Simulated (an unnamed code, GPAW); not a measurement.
**Energy-loss spectra of BaCa2As2 (model structure) at finite momentum**

What would EELS show for BaCa2As2 (model structure) at finite q? The cell was made here by substitution or stacking, whether or not such a phase is known. It was built so: All Mg replaced by Ca and P replaced by As in the P-3m1 structure of BaMg2P2. The cell is first relaxed with the unnamed code.

Method: DFT, PBE, plane-wave PAW (GPAW data sets), scalar-relativistic, RPA, finite momentum transfer, in GPAW 26.7.0.

**1. Set-up**

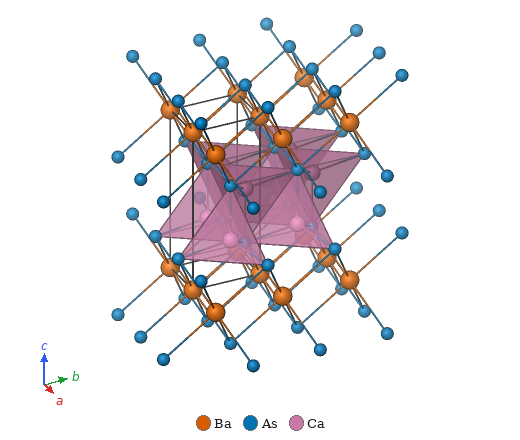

Start, viewed slightly off an axis; barium orange, arsenic blue, calcium pink. 2×2×1 cells are drawn. Some periodic images of atoms are drawn too.

Structure file:

```cif
data_structure
_symmetry_space_group_name_H-M 'P-3m1'
_symmetry_Int_Tables_number 164
_cell_length_a 4.8948
_cell_length_b 4.8948
_cell_length_c 8.5342
_cell_angle_alpha 90.000
_cell_angle_beta 90.000
_cell_angle_gamma 120.000
_cell_volume 177.07
loop_
_atom_site_label
_atom_site_type_symbol
_atom_site_symmetry_multiplicity
_atom_site_Wyckoff_symbol
_atom_site_fract_x
_atom_site_fract_y
_atom_site_fract_z
_atom_site_occupancy
Ba1 Ba 1 a 0.00000 0.00000 0.00000 1
As1 As 2 d 0.33333 0.66667 0.27875 1
Ca1 Ca 2 d 0.33333 0.66667 0.62186 1
```

**2. Relaxation**

The structure was built or cut out here, so it is relaxed before any spectrum is computed.

This step: DFT, PBE, plane-wave PAW, default files, scalar-relativistic, relaxation (unnamed code).

input.yaml reads:

```yaml
crystal:
  lattice:
    - [4.8947606029, 0.0, 0.0]
    - [-2.4473803014, 4.2389870275, 0.0]
    - [0.0, 0.0, 8.53416457]
  atoms:
    - { symbol: Ba, position: [0.0, 0.0, 0.0] }
    - { symbol: As, position: [0.3333333333, 0.6666666667, 0.27875147] }
    - { symbol: As, position: [0.6666666667, 0.3333333333, 0.72124853] }
    - { symbol: Ca, position: [0.3333333333, 0.6666666667, 0.62186273] }
    - { symbol: Ca, position: [0.6666666667, 0.3333333333, 0.37813727] }
kpoints:
  mp_grid: { grid: [5, 5, 3] }
scf:
  occupations: { method: fermi_dirac, width: 0.05 }
hamiltonian:
  xc: pbe
output:
  forces: true
  stress: true
relax:
  f_tol: 0.02
  max_steps: 50
  cell: {}
```

Started as:

```sh
dft run input.yaml --threads 1 --pin off --max-ram 4096MiB --backend cpu --events-out ev --progress --plain --runs-dir out
```

Numbers of over 12 decimals in the logs are rounded to 6 here.

What it wrote:

```text
Engine: dft, aarch64-unknown-linux-gnu
Pseudopotentials: kind: paw
Pseudopotential: Ba, paw, valence charge 10, recommended cutoff 420 eV (normal), Ba.paw
Pseudopotential: As, paw, valence charge 15, recommended cutoff 420 eV (normal), As.paw
Pseudopotential: Ca, paw, valence charge 10, recommended cutoff 420 eV (normal), Ca.paw
Functional definition: PBE
  parameter kappa = 0.804
[...]
cell:  # Å, volume = 166.1764 Å³
    - [4.889808, -2.8838252486223378e-11, 0]
    - [-2.444904, 4.234698, 0]
    - [0, 0, 8.025184]
  atoms:
    - { symbol: Ba, position: [0, 0, 0] }
    - { symbol: As, position: [0.333333, 0.666667, 0.255671] }
    - { symbol: As, position: [0.666667, 0.333333, 0.744329] }
    - { symbol: Ca, position: [0.333333, 0.666667, 0.637707] }
    - { symbol: Ca, position: [0.666667, 0.333333, 0.362293] }
[key lines of the parts left out:]
SCF converged after 4 iterations
Free energy (F): -19301.499267 eV
Fermi energy:    6.865917 eV
P = ⅓ Tr σ = 0.0051 GPa (0.051 kbar)
```

It took 30 s on 1 thread of Arm Neoverse V1, shared host; peak memory 0.45 GiB.

Relaxation path:

```csv
step,energy less that of the first step (eV),largest force component (eV/Å),pressure (GPa),volume (Å³)
1,0.0000,0.7345,-1.02,177.07
2,-0.2419,0.1108,-0.91,170.79
3,-0.2598,0.0269,-0.15,166.95
4,-0.2605,0.0133,0.01,166.13
5*,-0.2600,0.0133,0.01,166.13
6,-0.2601,0.0025,0.01,166.18
7*,-0.2601,0.0025,0.01,166.18
```

Relaxation steps marked * repeat the geometry before them on a plane-wave basis chosen anew for their cell, so energy and pressure can jump there.

The run keeps the 12 symmetry operations that it works with, so distortions that break them were not tested.

```csv
"conventional cell, symmetrised",before,after,change
a (Å),4.895,4.890,-0.1 %
b (Å),4.895,4.890,-0.1 %
c (Å),8.534,8.025,-6.0 %
volume (Å³/atom),35.41,33.24,-6.2 %
```

The atoms that moved most (Å, as changes of fractional coordinates times the final cell):

```csv
atom,dx,dy,dz,length
As2,0.000,0.000,-0.185,0.185
As3,0.000,0.000,0.185,0.185
Ca5,0.000,0.000,-0.127,0.127
Ca4,0.000,0.000,0.127,0.127
```

Final coordinates:

```xyz
5
Lattice="4.8898 0.0000 0.0000 -2.4449 4.2347 0.0000 0.0000 0.0000 8.0252" Properties=species:S:1:pos:R:3 pbc="T T T"
Ba    0.0000    0.0000    0.0000
As    0.0000    2.8231    2.0518
As    2.4449    1.4116    5.9734
Ca    0.0000    2.8231    5.1177
Ca    2.4449    1.4116    2.9075
```

The relaxation ends with a largest force component of 0.0025 eV/Å and a pressure of 0.01 GPa.

**3. Ground state**

The self-consistent density comes first; it also tells whether there is a gap, which decides the occupations and the need for a Drude term.

This step: DFT, PBE, plane-wave PAW (GPAW data sets), scalar-relativistic, ground state (GPAW 26.7.0).

gs.py reads:

```python
from ase import Atoms
from ase.dft.bandgap import bandgap
from gpaw import GPAW, PW, FermiDirac

atoms = Atoms(['Ba', 'As', 'As', 'Ca', 'Ca'],
              cell=[[4.889808380470, -0.000000000029, 0.000000000000],
                    [-2.444904190210, 4.234698277140, 0.000000000000],
                    [0.000000000000, 0.000000000000, 8.025184386300]],
              scaled_positions=[[1.000000000000, 0.000000000000, 0.000000000000],
                                [0.333333333333, 0.666666666667, 0.255671193100],
                                [0.666666666667, 0.333333333333, 0.744328806900],
                                [0.333333333333, 0.666666666667, 0.637707252500],
                                [0.666666666667, 0.333333333333, 0.362292747500]],
              pbc=[True, True, True])
atoms.calc = GPAW(mode=PW(500), xc='PBE', kpts={'size': (5, 5, 3), 'gamma': True},
                  occupations=FermiDirac(0.05), maxiter=150, txt='gs.txt')
print('energy (eV)', atoms.get_potential_energy())
print('Fermi level (eV)', atoms.calc.get_fermi_level())
print('valence electrons', atoms.calc.get_number_of_electrons())
print('gap (eV)', bandgap(atoms.calc, output=None)[0])
print('direct gap (eV)', bandgap(atoms.calc, direct=True, output=None)[0])
atoms.calc.write('gs.gpw')
```

Started as:

```sh
OMP_NUM_THREADS=1 python gs.py
```

What it wrote:

```text
__  _  _
 | _ |_)|_||  |
 |__||  | ||/\| - 26.7.0

Versions:
  Python: 3.12.14
  ASE:    3.29.0
  Numpy:  2.5.5
  Scipy:  1.18.1
  Libxc:  7.0.0

Input parameters:
  mode=PW(ecut=500.0),
  kpts=MonkhorstPack(size=(5, 5, 3), gamma=True),
  maxiter=150,
  occupations=Occupations(name='fermi-dirac', width=0.05, fixmagmom=False),
  xc=XC(name='PBE')

Diagonalizing LCAO Hamiltonian
Converting LCAO to pw mode

[...]
|         21 |         7.107 |     0.000 |
|         22 |         7.635 |     0.000 |

Gap: 1.511 eV
Transition (v -> c):
  (s=0, k=0, n=19, [0.00, 0.00, 0.00]) -> (s=0, k=8, n=20, [0.40, 0.00, 0.00])
Direct/indirect transitions are different
Direct gap: 1.627 eV
Transition at: (s=0, k=8, n=19, [0.40, 0.00, 0.00])

--- standard output ---
energy (eV) -21.167642
Fermi level (eV) 4.772106
valence electrons 40.0
gap (eV) 1.511007
direct gap (eV) 1.627339
[key lines of the parts left out:]
Converged in 11 steps
Free energy:     -21.167642
dipole moment: (-14.793544, -25.623170, -48.558516)  # |e|*Ang
```

Read-outs, printed or worked out from the files:

```
energy                 : -21.17 eV
Fermi energy           : 4.772 eV
gap on the k-mesh      : 1.511 eV
direct gap on the mesh : 1.627 eV
electrons              : 40
```

There is a gap, 1.51 eV on this mesh (points off the mesh can give less).

**4. Bands for the response**

At the fixed density, many empty bands are solved on the mesh of the response, since the spectrum sums over them.

This step: DFT, PBE, plane-wave PAW (GPAW data sets), scalar-relativistic, bands at fixed density (GPAW 26.7.0).

nscf.py reads:

```python
from ase.dft.bandgap import bandgap
from gpaw import GPAW, FermiDirac

calc = GPAW('gs.gpw').fixed_density(kpts={'size': (8, 8, 4), 'gamma': True}, nbands=79, convergence={'bands': 73},
                                    occupations=FermiDirac(0.001), txt='nscf.txt')
print('gap (eV)', bandgap(calc, output=None)[0])
print('direct gap (eV)', bandgap(calc, direct=True, output=None)[0])
print('top band over the Fermi level (eV)', min(calc.get_eigenvalues(kpt=k)[72] for k in range(len(calc.get_ibz_k_points()))) - calc.get_fermi_level())
calc.write('full.gpw', mode='all')
```

Started as:

```sh
OMP_NUM_THREADS=1 python nscf.py
```

What it wrote:

```text
Diagonalizing LCAO Hamiltonian
Converting LCAO to pw mode
convergence criteria:
- Maximum integral of absolute [eigenst]ate change: 4e-08 eV^2 / valence electron
maximum number of iterations: 150

SCF iterations
|iter     |      energy | eigst |  dens |
|iter:   1||             | +3.61 |       |
|iter:   2||             | +2.34 |       |
|iter:   3||             | +1.31 |       |
[...]
|iter:  16||             | -6.80 |       |
|iter:  17||             | -7.34 |       |
|iter:  18||             | -7.51c|       |
SCF steps: 18
  __  _  _
 | _ |_)|_||  |
 |__||  | ||/\| - 26.7.0

Versions:
  Python: 3.12.14
  ASE:    3.29.0
  Numpy:  2.5.5
  Scipy:  1.18.1
  Libxc:  7.0.0

Input parameters:
  mode=PW(ecut=500.0),
  convergence={'bands': 73},
  gpts=array([27, 27, 42]),
  kpts=MonkhorstPack(size=(8, 8, 4), gamma=True),
  maxiter=150,
  nbands=79,
  occupations=Occupations(name='fermi-dirac', width=0.001, fixmagmom=False),
  parallel={},
  xc=XC(name='PBE')

--- standard output ---
gap (eV) 1.402577
direct gap (eV) 1.496314
top band over the Fermi level (eV) 19.762013
```

This step gave:

```
gap on the k-mesh      : 1.403 eV
direct gap on the mesh : 1.496 eV
```

**5. Loss at finite momentum**

At finite momentum transfer the loss function −Im 1/ε shows plasmons and single-particle transitions.

This step: DFT, PBE, plane-wave PAW (GPAW data sets), scalar-relativistic, RPA, finite momentum transfer (GPAW 26.7.0).

eels.py reads:

```python
import numpy as np
from gpaw.response.df import DielectricFunction

df = DielectricFunction('full.gpw', frequencies={'type': 'nonlinear', 'domega0': 0.03, 'omega2': 8},
                        ecut=60,
                        eta=0.15,
                        nbands=73,
                        txt='df.txt')
for i, q_c in enumerate([[0.1250000000, 0.0000000000, 0.0000000000], [0.2500000000, 0.0000000000, 0.0000000000], [0.5000000000, 0.0000000000, 0.0000000000]]):
    df.get_eels_spectrum(xc='RPA', q_c=np.array(q_c), filename=f'eels_{i}.csv')
```

Started as:

```sh
OMP_NUM_THREADS=1 python eels.py
```

What it wrote:

```text
Using integrator: PointIntegrator
NonLinearFrequencyDescriptor(from 0.000 to 62.066 eV, 492 points)
Nonperiodic BCs:  [False False False]
Using integrator: PointIntegrator
NonLinearFrequencyDescriptor(from 0.000 to 62.066 eV, 492 points)
Nonperiodic BCs:  [False False False]

Calculating chi0 body with:
    Ground state adapter containing:
    Number of spins: 1
    Number of kpoints: 256
    Number of irreducible kpoints: 35
    Number of completely occupied states: 20
    Number of partially occupied states: 20

    Linear response parametrization:
    q_c: [0.125, 0.0, 0.0]
    Number of frequency points: 492
    Planewave cutoff: 60.0
    Number of bands: 73
    Number of planewaves: 169
    Broadening (eta): 0.15

Integrating chi0 body.

Symmetries of q_c:
    Direct symmetries (Uq -> q): 2
    Indirect symmetries (TUq -> q): 0
In total 2 allowed symmetries.

144 groups of equivalent kpoints. 43.75% reduction.

Integral kind: spectral function
```

Read-outs, printed or worked out from the files:

* centre of weight of the strongest loss peak in the window: 12.24 eV

The loss function −Im 1/ε(q,E) has structure finer than the step of the table below, so its rows give means over 1 eV, whole bins alone (the curve runs from 0 to 19.7 eV). Peaks (eV: height): q = 0.19 Å⁻¹ 11.3: 1.40, 15.5: 0.994; q = 0.37 Å⁻¹ 10.9: 1.20, 15.4: 1.00; q = 0.74 Å⁻¹ 7.6: 0.485, 10.7: 0.716, 15.6: 0.986.

The momentum lies along (0.87, 0.50, 0.00); shown as far as the bands summed reach, 20 eV. The loss function −Im 1/ε(q,E) by energy loss; means over each step:

```csv
energy loss (eV),q = 0.19 Å⁻¹,q = 0.37 Å⁻¹,q = 0.74 Å⁻¹
1,0.00456,0.00373,0.00327
2,0.0355,0.0269,0.0189
3,0.0755,0.0749,0.0645
4,0.108,0.108,0.122
5,0.141,0.144,0.159
6,0.167,0.171,0.207
7,0.277,0.302,0.382
8,0.576,0.562,0.425
9,0.676,0.594,0.411
10,0.889,0.851,0.576
11,1.36,1.16,0.660
12,1.17,0.999,0.604
13,0.930,0.896,0.709
14,0.795,0.838,0.737
15,0.823,0.848,0.840
16,0.863,0.879,0.888
17,0.662,0.691,0.747
18,0.580,0.608,0.664
19,0.558,0.574,0.620
```

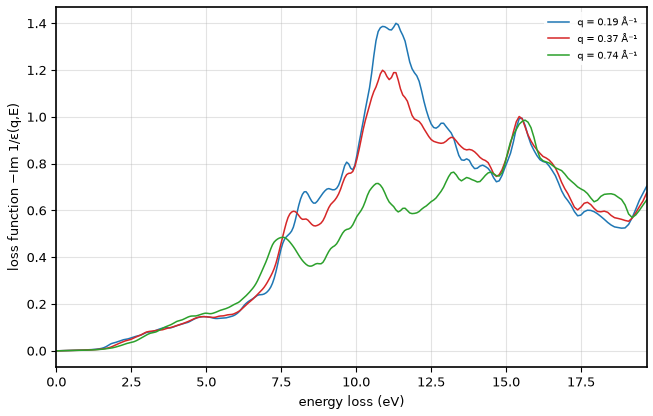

Loss function −Im 1/ε(q,E), plotted against energy loss.

**6. Outcome**

* centre of weight of the strongest loss peak in the window (loss at finite momentum, q = 0.18 per Å): 12.2 eV

In words: At q = 0.19 Å⁻¹ the loss function has distinct maxima near 11.3 eV and 15.5 eV. Heights and fine structure depend on the k-mesh and the broadening typed. Spin-orbit coupling is left out although heavy atoms are present. The window ends at 20 eV, and stronger loss can lie above it. Excitons are missing, and the PBE gap shifts the onset of loss.

[Machine, clock and banner lines and Python warnings are left out of the logs.]

[Logs are printed without paths, hosts, clocks, repeated set-up lines and the standing remarks that a program may print on its own settings, such as how far it seeks lower states.]

[Hosts, paths, dates, database ids (printed as entryN), source tags and the programs' standing remarks are cut or masked in the printed files.]
